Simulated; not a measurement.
# Single-point calculation of AgMo4S8

AgMo4S8 (slab, 13 atoms in the cell), computed with DFT PBE+D3(BJ), scalar-relativistic, plane waves, PAW, no spin polarisation.

The structure derives from an entry of the Crystallography Open Database. It belongs to a series of runs on one base structure; here: Ag at a top Mo site. Figures and captions count atoms from 1; the log counts them from 0 in places.

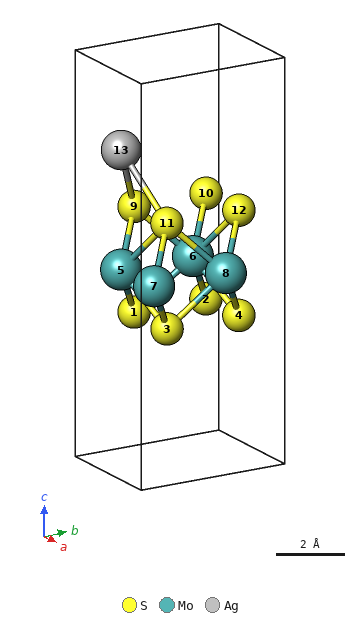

Figure 1. The structure as given in the input (ball-and-stick view of the cell of the calculation, with the vacuum cut short, seen slightly off an axis; atoms are numbered from 1 in the order of the input). An atom can appear more than once, as a periodic image. Near neighbours in the periodic cell (some may lie outside the picture): S has 3 Mo at 2.40 to 2.41 Å; Mo has 6 S at 2.40 to 2.41 Å; S has 1 Ag at 2.69 Å and 3 Mo at 2.41 Å; Ag has 3 S at 2.69 Å.

**Summary**

```json
{"quantity": "outcome", "value": "converged"}
{"quantity": "electrons treated", "value": "123"}
{"quantity": "free energy", "value": "−34644.0260 eV"}
{"quantity": "work function, top face", "value": "3.75 eV"}
{"quantity": "work function, bottom face", "value": "4.64 eV"}
{"quantity": "Fermi energy", "value": "0.606 eV"}
{"quantity": "gap on the k-point mesh", "value": "none (metallic)"}
{"quantity": "work function (upper face)", "value": "3.75 eV"}
{"quantity": "largest force (length of the vector)", "value": "0.014 eV/Å"}
{"quantity": "hardware", "value": "4 threads of Arm Neoverse V2, 24 GiB of memory available, shared host"}
{"quantity": "wall time", "value": "74 s (CPU time 4.9 min)"}
{"quantity": "peak memory", "value": "2.3 GiB"}
```

The program warns: the exchange-correlation potential is rough where the density is thin. The cell holds an odd number of electrons but the run has no spin polarisation, so a band is left half filled.

**Input file**
```yaml
crystal:
  lattice:
    - [6.3078984574, 0.0, 0.0]
    - [-3.1539492287, 5.4628003086, 0.0]
    - [0.0, 0.0, 22.8548663206]
  atoms:
    - { symbol: S, position: [0.1666144058, 0.3333855942, 0.3925398425] }
    - { symbol: S, position: [0.1666144058, 0.8332288115, 0.3925398425] }
    - { symbol: S, position: [0.6667711885, 0.3333855942, 0.3925398425] }
    - { symbol: S, position: [0.6666666667, 0.8333333333, 0.3929298245] }
    - { symbol: Mo, position: [0.3333333333, 0.1666666667, 0.4610132291] }
    - { symbol: Mo, position: [0.3330571788, 0.6665285894, 0.4613604015] }
    - { symbol: Mo, position: [0.8334714106, 0.1669428212, 0.4613604015] }
    - { symbol: Mo, position: [0.8334714106, 0.6665285894, 0.4613604015] }
    - { symbol: S, position: [0.167001462, 0.332998538, 0.5304516409] }
    - { symbol: S, position: [0.167001462, 0.834002924, 0.5304516409] }
    - { symbol: S, position: [0.665997076, 0.332998538, 0.5304516409] }
    - { symbol: S, position: [0.6666666667, 0.8333333333, 0.5303824749] }
    - { symbol: Ag, position: [0.3333333333, 0.1666666667, 0.6172846059] }
basis:
  ecutwfc: 420.0
  fft_grid_basis: typed
kpoints:
  mp_grid: { grid: [12, 12, 1] }
hamiltonian:
  xc: pbe
  dispersion: d3bj
  pseudopotentials: { kind: paw }
scf:
  occupations: { method: gaussian, width: 0.05 }
output:
  forces: true
  eigenvalues: true
  band_densities:
    - { e_range: [-2.0, -1.0] }
    - { e_range: [-1.0, -0.5] }
    - { e_range: [-0.5, -0.25] }
    - { e_range: [-0.25, 0.0] }
    - { e_range: [0.0, 0.25] }
    - { e_range: [0.25, 0.5] }
    - { e_range: [0.5, 1.0] }
    - { e_range: [1.0, 1.5] }
  band_residual_tolerance: 1.0e-05
  write_potential: true
  elf: true
  write_density: true
  volumetric_format: npy
efield:
  axis: 3
  dipole_correction: true
  ramp_width: 0.04
checkpoint:
  read: start.run
  write: ck
  compress: false
  write_wavefunctions: false
  write_every: 100000
```

Launch command:
```bash
dft run input.yaml --threads 4 --pin off --max-ram 8847MiB --backend cpu --events-out ev --progress --plain --runs-dir out
```

**Log**
```
Warning: checkpoint.read: spin treatment differs: saved collinear, current unpolarized; the saved charge density seeds this run and the saved magnetisation is not carried: this deck is unpolarised; the saved density holds an absolute magnetisation of 6.9e-5 μB; saved orbitals and DFT+U occupations are not carried; the saved PAW projector densities are carried summed over spin
Engine: dft, aarch64-unknown-linux-gnu
Pseudopotentials: kind: paw
Pseudopotential: S, paw, valence charge 6, recommended cutoff 420 eV (normal), S.paw
Pseudopotential: Mo, paw, valence charge 14, recommended cutoff 420 eV (normal), Mo.paw
Pseudopotential: Ag, paw, valence charge 19, recommended cutoff 420 eV (normal), Ag.paw
Functional definition: PBE
  parameter kappa = 0.804
  parameter beta = 0.06672455060314922
  exchange = pbe_x(kappa = kappa, mu = beta*pi^2/3)
  correlation = pbe_c(beta = beta)
Crystal: 13 atoms, lattice volume = 787.551 Å³
Basis set: ecut = 420 eV, 15425 PW (Γ), exchange–correlation on 90×90×320 points (8 copies of the dense FFT grid, shifted against one another)
Bands: 75, of which v1, the nominal top of the filled ones, is band 62 counted from 1 (61 counted from 0)
Symmetry: 6 space group operations
Space group: P3m1 (ITA 156), of the structure as read, at distance tolerance 9.2e-5 Å
k-points: 19 of 144 (time reversal used)
Non-local potential: S, projectors of the file, l = 0: 2, l = 1: 2, l = 2: 2
Non-local potential: Mo, projectors of the file, l = 0: 3, l = 1: 2, l = 2: 2, l = 3: 1
Non-local potential: Ag, projectors of the file, l = 0: 3, l = 1: 2, l = 2: 2, l = 3: 1
PAW form: soft (Blöchl's): semilocal exchange-correlation on the pseudo side does not see the compensation charge
PAW one-centre angular grid: S, 110 points (default); XC on 64 Gauss nodes
PAW one-centre angular grid: Mo, 590 points (default); XC on 64 Gauss nodes
PAW one-centre angular grid: Ag, 590 points (default); XC on 64 Gauss nodes
Initial density: read from a saved state, or passed on in memory by an earlier SCF of this step, an earlier step, the calling program or the single point that the run made first
Initial wavefunctions: pseudopotential atomic-orbital guess
Functional: x = pbe(κ = 0.804, μ = 0.2195149727645171), c = pbe(β = 0.06672455060314922)
iter 1 solved again at ethr=1.01e-7 eV; its pass at ethr=3.10e-3 eV (dr2=1.24e-4 eV) is discarded
SCF iter   1: F=—  HF=-34644.026038 eV  |F-HF|=—  |Δ(HF+E_count)|=         —  Δρ=2.42e-5  dr2=2.01e-5  ethr=1.01e-7  p=0.172 e·Å  D=3.95e-2 V/Å  ΔV_dip=-0.90 eV  dr2_dipole=7.32e-6  V_vac-E_F(+/−)=3.74/4.65 eV  ⟨swp⟩=4.5  Hψ=11852  notcnv=0
efield: sawtooth ramp at fractional position 0.9800 (handed on by an earlier solve), width 0.0400; the density the first Hamiltonian is built on has a dipole p = 0.172 e·Å; the dipole correction subtracts the counter field D = 3.95e-2 V/Å, which shifts the + side's vacuum level by -0.90 eV against the − side's; the planar-averaged density in the ramp window peaks in size at 2.2e-6 e/Å³
preconditioner: auto → LDOS  [metal: Δε(μ)=0.017 eV  Ē_g=7.455 eV  σ=0.050 eV  W_gap=0.18  n_scr=86 (ndim 8)  ℏωp=12.1 eV  f_vac=0.671  D(μ)=4.12/eV (n_scr^D=6)  β→1.0]
SCF iter   2: F=—  HF=-34644.026006 eV  |F-HF|=—  |Δ(HF+E_count)|=   3.19e-5  Δρ=1.54e-5  dr2=8.05e-6  ethr=1.64e-8  p=0.171 e·Å  D=3.93e-2 V/Å  ΔV_dip=-0.90 eV  dr2_dipole=5.27e-8  V_vac-E_F(+/−)=3.74/4.64 eV  ⟨swp⟩=2.0  Hψ=2059  notcnv=0
SCF iter   3: F=—  HF=-34644.026007 eV  |F-HF|=—  |Δ(HF+E_count)|=   3.27e-7  Δρ=1.36e-5  dr2=9.71e-6  ethr=6.54e-9  p=0.171 e·Å  D=3.94e-2 V/Å  ΔV_dip=-0.90 eV  dr2_dipole=3.10e-6  V_vac-E_F(+/−)=3.75/4.64 eV  ⟨swp⟩=2.0  Hψ=2060  notcnv=0
SCF iter   4: F=—  HF=-34644.026006 eV  |F-HF|=—  |Δ(HF+E_count)|=   6.74e-7  Δρ=5.32e-6  dr2=1.40e-6  ethr=6.54e-9  p=0.171 e·Å  D=3.93e-2 V/Å  ΔV_dip=-0.90 eV  dr2_dipole=1.63e-7  V_vac-E_F(+/−)=3.75/4.64 eV  ⟨swp⟩=2.0  Hψ=1876  notcnv=0
SCF iter   5: F=—  HF=-34644.026006 eV  |F-HF|=—  |Δ(HF+E_count)|=   5.86e-8  Δρ=2.84e-6  dr2=2.78e-7  ethr=1.14e-9  p=0.171 e·Å  D=3.92e-2 V/Å  ΔV_dip=-0.90 eV  dr2_dipole=6.90e-8  V_vac-E_F(+/−)=3.75/4.64 eV  ⟨swp⟩=2.1  Hψ=2128  notcnv=0
SCF iter   6: F=-34644.026006 eV  HF=-34644.026006 eV  |F-HF|=1.81e-8  |Δ(HF+E_count)|=   2.19e-8  Δρ=1.35e-6  dr2=2.66e-8  ethr=8.13e-11  p=0.171 e·Å  D=3.92e-2 V/Å  ΔV_dip=-0.90 eV  dr2_dipole=2.34e-9  V_vac-E_F(+/−)=3.75/4.64 eV  ⟨swp⟩=19.5  Hψ=12233  notcnv=0
SCF 1 converged in 6 iterations: F = -34644.026006 eV  dr2 = 2.66e-8
  greatest PAW one-centre occupation: 1.000 electrons in one spin orbital (limit 2), on the Ag atom at site 12 (counted from 0), in its partial waves of l = 0
```

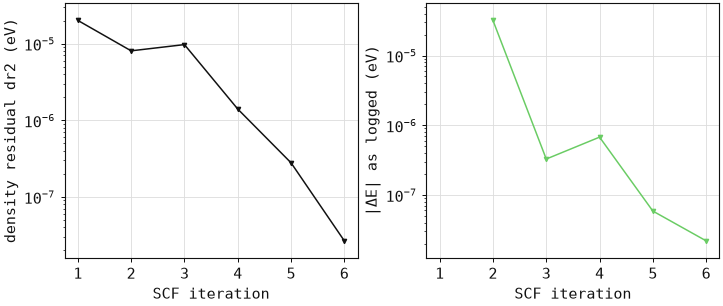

Figure 2. Convergence of the self-consistent field: density residual dr2 and size of the energy change against the SCF iteration. The residual falls almost steadily, with no more than small rises.

```
NSCF: frozen V_eff on 19 k-points
efield: sawtooth ramp at fractional position 0.9800 (kept from the solve that this one continues, or follows in the run), width 0.0400; the density the first Hamiltonian is built on has a dipole p = 0.171 e·Å; the dipole correction subtracts the counter field D = 3.92e-2 V/Å, which shifts the + side's vacuum level by -0.90 eV against the − side's; the planar-averaged density in the ramp window peaks in size at 2.2e-6 e/Å³
WARN: The output density's exchange-correlation potential varies sharply where the density is thin. Do not read a vacuum level from v_tot or v_xc, or from such a field of the output density. On a cell that repeats whose density bears no net charge and no dipole along the vacuum's axis use v_es (v_loc + v_h of the components); under efield.dipole_correction with no amplitude use v_es + v_field, which holds any external_charges[].barrier, or the levels of the report's work_function block, which leave it out; under a non-zero efield.amplitude the vacuum is tilted and has no level; on a cell that repeats and bears such a dipole with no correction it is tilted too, and efield.dipole_correction with no amplitude gives each side of its ramp a level where efield: is served; in a cell that repeats whose density bears a net charge (total_charge, or a fill off its count) it is curved and has none; of a slab under crystal.periodic whose density bears no net charge use v_es, which has a level on each side, short of where the two are joined; of another it falls or rises all the way out and has none; of a slab beside external_charges read slab_vacuum_level instead, which it has where they leave it neutral. The grid or the basis barely resolves most such structure, and the values can differ between equally converged runs; as a rule a tighter scf.convergence.dr2_threshold does not remove it. Where the density itself ripples (under the LDA too) a higher basis.ecutwfc lessens it. The files hold the spikes' plane waves up to the density's cutoff. Files: v_tot_of_output_density and the like, and their columns of v_z.tsv (output.write_potential); v_xc_of_output_density and the like, and their columns of v_comp_z.tsv (output.write_potential_components). Measured: with its Gaussian average of σ = 0.25 Å subtracted twice, the exchange-correlation potential is over 0.1 eV at 1526 of the grid points where the equally averaged density (valence and model cores) is under 1e-3 e/Å³, and 0.533 eV at the most among them, at an averaged density of 7.3e-4 e/Å³. The input density's (outcome.potential() and, of a run that writes arrays, v_tot and v_xc) is over 0.1 eV, so measured, at 1528 points of its own thin density, 0.534 eV at the most. See output.write_potential in the manual, Limitations
SCF converged after 6 iterations
Free energy (F): -34644.026006 eV
Harris-Foulkes:  -34644.026006 eV  (|F-HF|=1.81e-8)
Internal energy: -34644.020856 eV  (E = F + TS)
E sigma→0 (E₀):  -34644.023431 eV
Entropy (-TS):   -0.005150 eV (-0.396 meV/atom)
Fermi energy:    0.606194 eV
Dipole field:    D = 0.039181 V/Å  (p = 0.170525 e·Å, saw-weighted, corrected)
Work function:   Φ+ = 3.7473 eV   Φ− = 4.6427 eV
Levels:          The Fermi level and band energies are counted from a zero that moves with the ramp; work functions are not
--- Per-component energies (eV) ---
  E_band       = -2310.390555
  E_kinetic    = 3155.337862
  E_local      = -94608.871400  (includes V_loc(G=0)·N_el)
  E_nonlocal   = 879.570536
  E_hartree    = 45572.353908
  E_xc         = -1697.616125
  E_vxc        = -1852.996267  (∫ρ·V_xc dr)
  E_paw        = -21511.161879  (= ΣΔE_a)
  E_vpaw       = -1029.757895  (= ΣTr[D̂ρ^β])
  E_aug_tail   = 0.000478  (compensation charges beyond the density's cutoff)
  E_efield     = 0.003341  (sawtooth field / dipole correction)
  E_vefield    = 1.606482  (∫n·V_field dr)
  E_ewald      = 33570.623567
  E_disp       = -4.261143  (pairwise vdW)
  E_smearing   = -0.005150  (= −TS)
  E_closure    = -0.000000  (closes the sum)
  Σ components = -34644.026006   (vs F -34644.026006, Δ=0.00e0)
--- Forces (eV/Å), atoms counted from 1 ---
  atom   1  S     -0.01057098     0.00610316     0.00663877
  atom   2  S      0.00000000    -0.01220632     0.00663877
  atom   3  S      0.01057098     0.00610316     0.00663877
  atom   4  S      0.00000000     0.00000000    -0.00740124
  atom   5  Mo     0.00000000     0.00000000     0.00143694
  atom   6  Mo     0.01141719     0.00659172    -0.00420554
  atom   7  Mo     0.00000000    -0.01318343    -0.00420554
  atom   8  Mo    -0.01141719     0.00659172    -0.00420554
  atom   9  S     -0.00337321     0.00194752     0.00205898
  atom  10  S      0.00000000    -0.00389505     0.00205898
  atom  11  S      0.00337321     0.00194752     0.00205898
  atom  12  S      0.00000000     0.00000000     0.00214256
  atom  13  Ag     0.00000000     0.00000000    -0.00965103
  max |Σ_I F_I| component: 3.87e-6 eV/Å
--- Band table (eV; the first three rows and the last of 19) ---
  k-point 0: bands = ["-90.9191", "-61.5464", "-61.5107", "-61.5107", "-61.4608", "-54.4531", "-54.4282", "-54.4282", "-35.8665", "-35.8551", "-35.8551", "-35.7177", "-35.6473", "-35.6473", "-35.5617", "-35.5523", "-35.5445", "-35.5445", "-35.4517", "-35.4517", "-14.9888", "-13.7137", "-13.1180", "-13.1180", "-12.9893", "-12.8248", "-12.8248", "-12.8110", "-6.8521", "-6.6837", "-6.6837", "-6.5382", "-5.8466", "-5.6940", "-5.6940", "-5.0831", "-5.0831", "-4.9414", "-4.0644", "-4.0644", "-3.8972", "-3.6383", "-3.6383", "-3.3697", "-3.3349", "-3.3349", "-3.2345", "-3.2345", "-2.9463", "-2.6910", "-2.4353", "-2.4353", "-2.1471", "-2.1471", "-1.6865", "-1.6184", "-1.6184", "-1.3813", "-1.3705", "-1.3705", "-1.0311", "1.1331", "1.6244", "1.6353", "1.6353", "2.0258", "2.0258", "2.0745", "2.0745", "2.1051", "2.2953", "2.2953", "2.8884", "3.1072", "3.1072"]
  k-point 1: bands = ["-90.9191", "-61.5458", "-61.5112", "-61.5107", "-61.4610", "-54.4531", "-54.4282", "-54.4282", "-35.8619", "-35.8512", "-35.8493", "-35.7165", "-35.6483", "-35.6473", "-35.5620", "-35.5551", "-35.5485", "-35.5442", "-35.4588", "-35.4533", "-14.9623", "-13.7021", "-13.1463", "-13.1192", "-13.0020", "-12.8445", "-12.8243", "-12.8130", "-6.8162", "-6.6457", "-6.6411", "-6.5052", "-5.8306", "-5.6983", "-5.6653", "-5.0761", "-5.0698", "-4.9255", "-4.0799", "-4.0514", "-3.8960", "-3.6364", "-3.6320", "-3.3907", "-3.3506", "-3.3294", "-3.2624", "-3.2160", "-3.0256", "-2.6761", "-2.4377", "-2.4337", "-2.1884", "-2.0997", "-1.8443", "-1.7997", "-1.6518", "-1.4256", "-1.2972", "-1.2897", "-1.0274", "1.1061", "1.6128", "1.6287", "1.6386", "1.9863", "2.0311", "2.0546", "2.0759", "2.1002", "2.2272", "2.2764", "2.9099", "3.1030", "3.1299"]
  k-point 2: bands = ["-90.9191", "-61.5440", "-61.5126", "-61.5107", "-61.4614", "-54.4531", "-54.4282", "-54.4282", "-35.8498", "-35.8400", "-35.8310", "-35.7128", "-35.6511", "-35.6473", "-35.5659", "-35.5629", "-35.5598", "-35.5405", "-35.4795", "-35.4580", "-14.8837", "-13.6680", "-13.2450", "-13.1225", "-13.0256", "-12.9016", "-12.8229", "-12.8121", "-6.7166", "-6.5366", "-6.5200", "-6.4091", "-5.8021", "-5.7095", "-5.5648", "-5.0554", "-5.0348", "-4.8783", "-4.1235", "-4.0259", "-3.8871", "-3.6523", "-3.6080", "-3.5045", "-3.3927", "-3.3273", "-3.2972", "-3.1874", "-3.1480", "-2.6298", "-2.4514", "-2.4441", "-2.3092", "-2.1487", "-2.1472", "-1.9890", "-1.7207", "-1.5443", "-1.2265", "-1.2163", "-1.0271", "1.0146", "1.5744", "1.6049", "1.6304", "1.8643", "1.9590", "2.0537", "2.0590", "2.1036", "2.1237", "2.2884", "2.8995", "3.0480", "3.0741"]
  k-point 18: bands = ["-90.9191", "-61.5267", "-61.5264", "-61.5125", "-61.4632", "-54.4531", "-54.4282", "-54.4282", "-35.7592", "-35.7164", "-35.6958", "-35.6878", "-35.6852", "-35.6778", "-35.6777", "-35.6514", "-35.5666", "-35.5395", "-35.5274", "-35.5255", "-13.9713", "-13.8975", "-13.8367", "-13.2453", "-13.2188", "-13.1820", "-12.8125", "-12.6129", "-6.2918", "-6.0587", "-5.7789", "-5.7572", "-5.4913", "-5.0863", "-4.8565", "-4.8472", "-4.7032", "-4.5981", "-4.5873", "-4.4646", "-4.4516", "-4.0977", "-4.0713", "-3.9867", "-3.8540", "-3.5730", "-3.3383", "-3.3044", "-3.2506", "-3.2259", "-2.7953", "-2.6462", "-2.6340", "-2.4529", "-1.9183", "-1.7767", "-1.7221", "-1.5268", "-1.5166", "-1.4926", "-0.7247", "0.3875", "1.0345", "1.0616", "1.0787", "1.5055", "1.7590", "1.7622", "1.8625", "1.9034", "1.9373", "2.1722", "2.3115", "2.7980", "3.4063"]
--- Band densities, each state counted as filled ---
  window                                       electrons  max residual (eV)  cut levels
  e_range: [-2, -1]                             4.833333             2.8e-9           0
  e_range: [-1, -0.5]                           0.000000                  -           0
  e_range: [-0.5, -0.25]                        0.000000                  -           0
  e_range: [-0.25, 0]                           0.986111             5.4e-9           0
  e_range: [0, 0.25]                            0.500000             2.9e-6           0
  e_range: [0.25, 0.5]                          0.750000             3.3e-6           0
  e_range: [0.5, 1]                             6.333333             2.9e-6           0
  e_range: [1, 1.5]                             9.583333             5.4e-6           0
```

**File band_densities.tsv**
```
# window	n_electrons	max_residual_ev	n_cut_levels
# fermi_ev = 0.606194
# range_zeros_ev = 0.606194
# range_zeros_ev: from where a range's energies are measured, in spin up and in spin down where the run solves two channels
e_range_-2_-1	4.833333	2.810e-9	0
e_range_-1_-0.5	0.000000	-	0
e_range_-0.5_-0.25	0.000000	-	0
e_range_-0.25_0	0.986111	5.414e-9	0
e_range_0_0.25	0.500000	2.889e-6	0
e_range_0.25_0.5	0.750000	3.293e-6	0
e_range_0.5_1	6.333333	2.934e-6	0
e_range_1_1.5	9.583333	5.420e-6	0
```

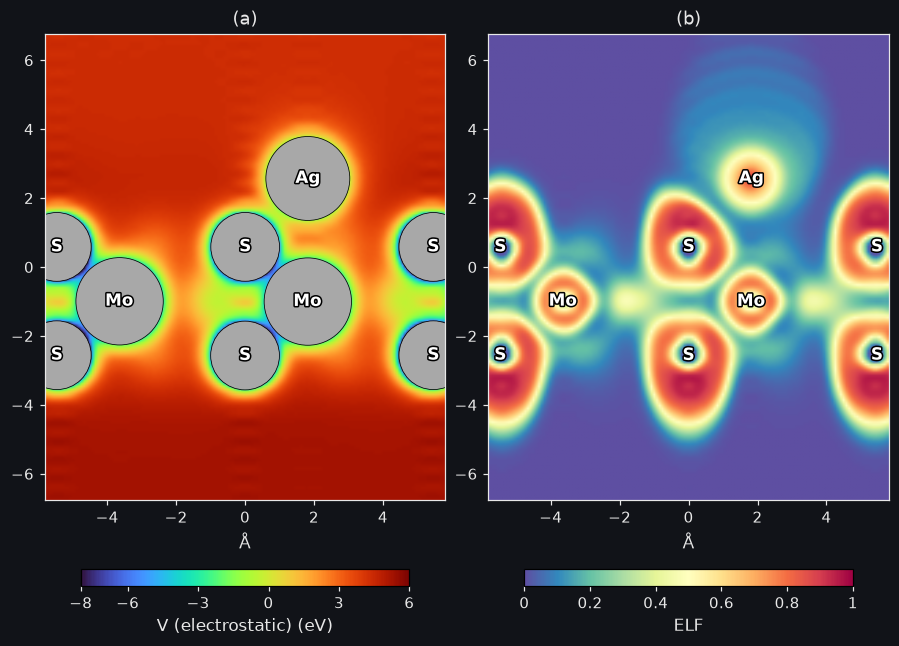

Figure 3. (a) electrostatic potential (local pseudopotential plus Hartree) felt by an electron; (b) electron localisation function on the (110) plane of the calculation cell, a cut from vacuum to vacuum. Grey discs, where drawn, cover atomic cores. Mo–S (2.40 Å): the ELF is about 0.45 at the midpoint. Ag–S (2.69 Å): the ELF peaks at about 0.90 in the valence shell of S, 0.8 Å from its nucleus, and drops to about 0.15 between the two atoms; a polar contact without a shared pair, in a metal. The strong features right at Mo and Ag lie inside the PAW spheres (semicore, d or f shells) and say nothing about bonding. Core electrons are frozen (PAW), so the fields are smoothed inside the atomic spheres.

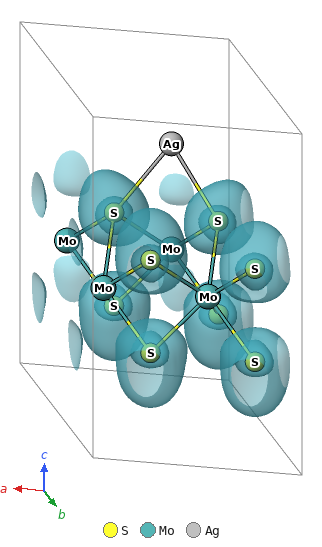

Figure 4. Isosurface of the ELF at 0.7 (cyan), seen at an oblique angle. Only the valence region is drawn (cores and ρ < 0.01 e/Å³ removed). Sticks mark near contacts. Values along the shortest contacts: Mo–S (2.40 Å): the ELF is about 0.45 at the midpoint. Ag–S (2.69 Å): the ELF peaks at about 0.90 in the valence shell of S, 0.8 Å from its nucleus, and drops to about 0.15 between the two atoms (a polar contact without a shared pair, in a metal).
